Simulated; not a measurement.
# Atoms in Ba

Ba (space group Fm3̄m, No. 225), a = 6.163 Å. The picture shows the structure after relaxing cell and atoms with PBEsol.

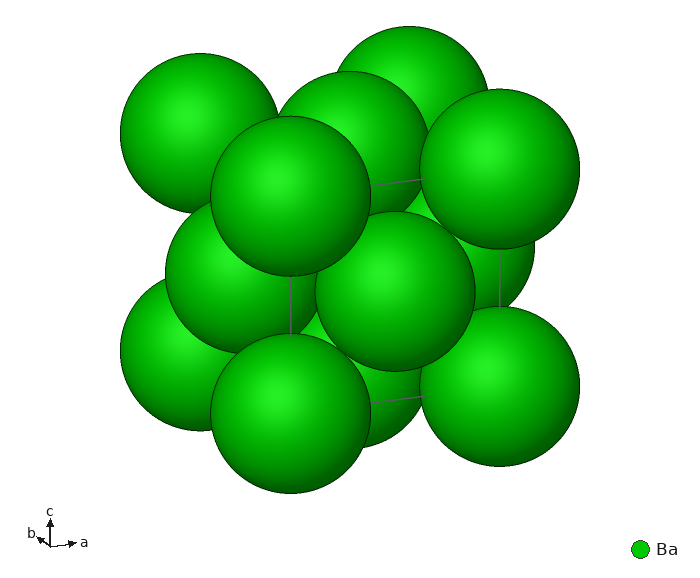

Balls are drawn so that nearest neighbours touch.

Around each Ba lie twelve Ba, at the corners of a regular cuboctahedron, 4.36 Å away.

The conventional cell holds 4 formula units in 234.1 Å³, which makes a density of 3.90 g/cm³. This is not the usual form of Ba, which has the space group Im3̄m.

Measured cost: 2.7 s on 4 threads of AMD EPYC 9R45 (Zen 5), shared host (cell relaxation, PBEsol, Ba, 1 atom, k-mesh 12×12×12, cutoff 420 eV).
